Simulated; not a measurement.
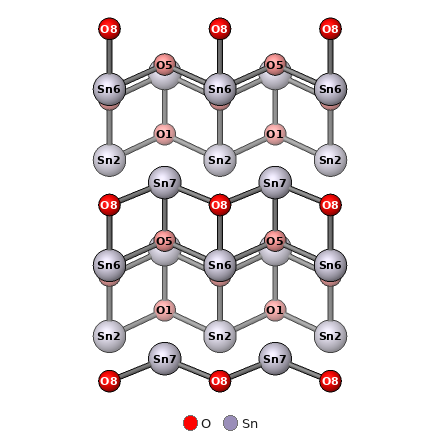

The system is N₂ on a SnO(101) slab cut from the P4/nmm phase, its upper half relaxed before the scan (8 atoms of substrate and one adsorbate in a 1 × 1 cell); the picture shows it without the atoms that are moved over the map. N2 is moved over the surface cell at a fixed height above a rigid substrate; the origin of the map has the adsorbate above O8; the height is held at 3.70 Å. Places are given modulo a cell vector. The map is drawn in real space over the plane of the surface. The scan uses a 4 × 4 grid; 12 points were computed and 4 follow by symmetry. Energies are in meV, from the lowest grid point. With one adsorbate in each 1 × 1 cell, its nearest image is 3.8 Å away, so neighbouring adsorbates interact. At a fixed height the lowest place need not be the adsorption site. Computed with DFT PBE+D3(BJ), scalar-relativistic, plane waves, PAW. Settings: cutoff 420 eV, k-mesh 7×5×1, gaussian smearing 0.1 eV, no spin polarisation.

Range: position of N9 along the first surface vector from 0.00 to 0.75; position of N9 along the second surface vector from 0.00 to 0.75.

What will the energy surface look like?

The lowest grid point is at (2/4, 1/4) of the cell vectors. The highest grid point, the top site over a surface O atom, (0/4, 0/4) of the cell vectors, lies 16.6 meV above the lowest.

```tsv
second ↓, first →	0/4	1/4	2/4	3/4
3/4	6.1	3.6	1.0	3.6
2/4	4.8	2.8	0.9	2.8
1/4	7.7	3.8	0.0	3.8
0/4	16.6	10.1	3.6	10.1
```

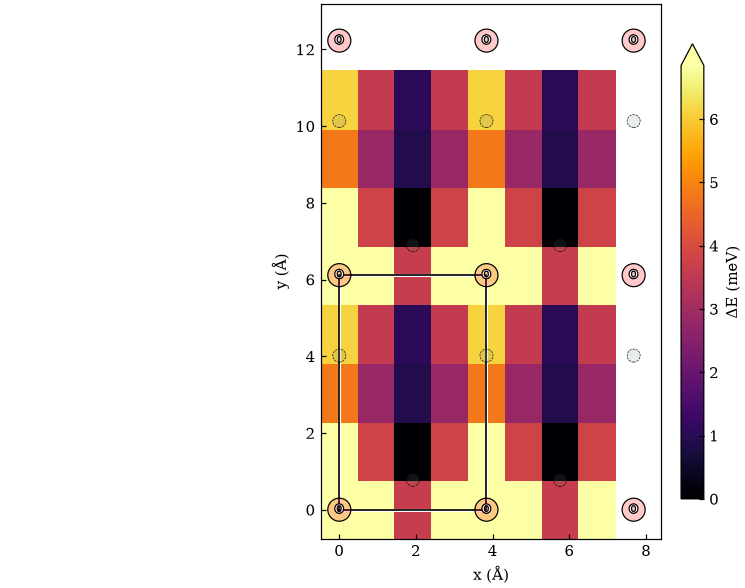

Drawn: one coloured cell a grid point, labelled circles for the atoms of the top layer and small ones for the second layer, the outline of one cell of the 2 × 2 shown, one colour for all values above the top of the scale.

The whole map (12 points run) took 9.2 min on 2 threads of Arm Neoverse V1 (shared host).

PAW datasets: the set soft_1.
